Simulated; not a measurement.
# Single-point calculation, with input and output: C₂H₈OSi₂

The run: single-point calculation of C₂H₈OSi₂. Method and program: RKS B97M-V/6-31++G**.

The geometry comes from this level: PBE0-D4/def2-TZVP.

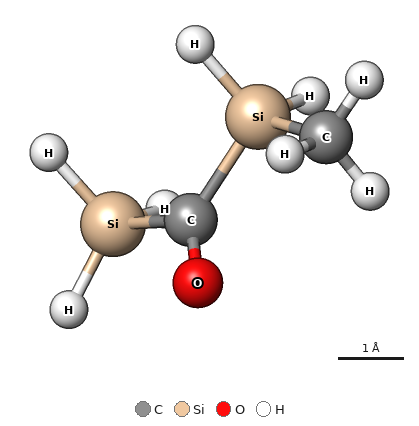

Fig. 1: The structure (ball-and-stick view, seen at a tilt). Bond lengths as drawn: C–H 1.09 Å, C–O 1.21 Å, C–Si 1.86 to 1.94 Å and H–Si 1.48 to 1.49 Å.

### Input
```yaml
crystal:
  periodic: [false, false, false]
  atoms:
    - {symbol: C, position_ang: [-1.095604, -1.542124, 1.504255]}
    - {symbol: Si, position_ang: [0.023007, -0.139090, 1.011848]}
    - {symbol: C, position_ang: [-0.055119, 0.103967, -0.911399]}
    - {symbol: O, position_ang: [-0.786444, -0.614989, -1.562528]}
    - {symbol: Si, position_ang: [1.004488, 1.462831, -1.805513]}
    - {symbol: H, position_ang: [-1.080424, -1.699051, 2.584712]}
    - {symbol: H, position_ang: [-2.121898, -1.331808, 1.196712]}
    - {symbol: H, position_ang: [-0.782185, -2.465669, 1.013441]}
    - {symbol: H, position_ang: [1.449141, -0.386776, 1.367258]}
    - {symbol: H, position_ang: [-0.371289, 1.156726, 1.633816]}
    - {symbol: H, position_ang: [0.667400, 2.787940, -1.218708]}
    - {symbol: H, position_ang: [2.442273, 1.189779, -1.537032]}
    - {symbol: H, position_ang: [0.727054, 1.443564, -3.262163]}
basis:
  gaussian: {orbitals: "6-31++G**", fitting: {mean_field: def2-universal-jkfit}, nuclear_model: gaussian}
hamiltonian: {xc: {name: B97M-V}}
```

Launched with:
```bash
dft run in.yaml --threads 4 --pin off --events-out ev --progress --plain --max-ram 10444MiB
```

### What the program printed
```
Functional definition: B97M-V
  name "B97M-V"
  cite "Mardirossian & Head-Gordon, J. Chem. Phys. 142, 074111 (2015) doi:10.1063/1.4907719"
  cite "Becke, J. Chem. Phys. 107, 8554 (1997) doi:10.1063/1.475007"
  cite "Vydrov & Van Voorhis, J. Chem. Phys. 133, 244103 (2010) doi:10.1063/1.3521275"
  # Of w^i u^j: cxij and so on, Table III.
  parameter cx00 = 1.000
  parameter cx01 = 1.308
  parameter cx02 = 1.901
  parameter cx10 = 0.416
  parameter cx11 = 3.070
  parameter css00 = 1.000
  parameter css02 = -1.855
  parameter css10 = -5.668
  parameter css32 = -20.497
  parameter css42 = -20.364
  parameter cos00 = 1.000
  parameter cos01 = 1.573
  parameter cos03 = -6.298
  parameter cos10 = 2.535
  parameter cos32 = -6.427
  parameter b = 6.0
  parameter c = 0.01
  gx(w, u) = cx00 + cx01*u + cx02*u^2 + (cx10 + cx11*u)*w
  gss(w, u) = css00 + css02*u^2 + css10*w + (css32*w^3 + css42*w^4)*u^2
  gos(w, u) = cos00 + cos01*u + cos03*u^3 + cos10*w + cos32*w^3*u^2
  exchange = spin_sum(e_x_unif_s*gx(b97_w, b97_u_x))
  correlation = spin_sum(e_c_pw_mod_same_spin*gss(b97_w, b97_u_same))
      + integral(e_c_pw_mod_opposite_spin*gos(b97_w_opposite, b97_u_opposite)) + vv10(b, c)
627 factors; integrals over basis functions are off by at most 3.3e-1 eV
mean field evaluation 1: about -19990.8354 eV, gradient 6.5e1 eV
mean field evaluation 2: about -19967.7502 eV, gradient 1.1e2 eV
mean field evaluation 4: about -20000.6015 eV, gradient 8.9e0 eV
mean field evaluation 8: about -20000.7885 eV, gradient 2.3e-1 eV
mean field evaluation 16: about -20000.7886 eV, gradient 3.2e-5 eV
mean field -20000.78859523 eV, -735.0154238534 hartree, gradient 3.2e-5 eV, S^2 0.000000; 0 other end points of the search recorded, 0 dependent functions left out
reference -20000.78874856 eV, -735.0154294879 hartree; 28, 28 occupied and 123, 123 virtual orbitals, 627 factors
Total energy: -20000.78874856 eV, -735.0154294879 hartree
```

### Summary

```json
{"quantity": "outcome", "value": "converged"}
{"quantity": "total energy", "value": "−20000.7887 eV"}
{"quantity": "SCF solution under orbital rotations", "value": "stable"}
{"quantity": "hardware", "value": "4 threads of Arm Neoverse V2, 23 GiB of memory available, shared host"}
{"quantity": "wall time", "value": "6 s (CPU time 21 s)"}
{"quantity": "peak memory", "value": "0.29 GiB"}
```
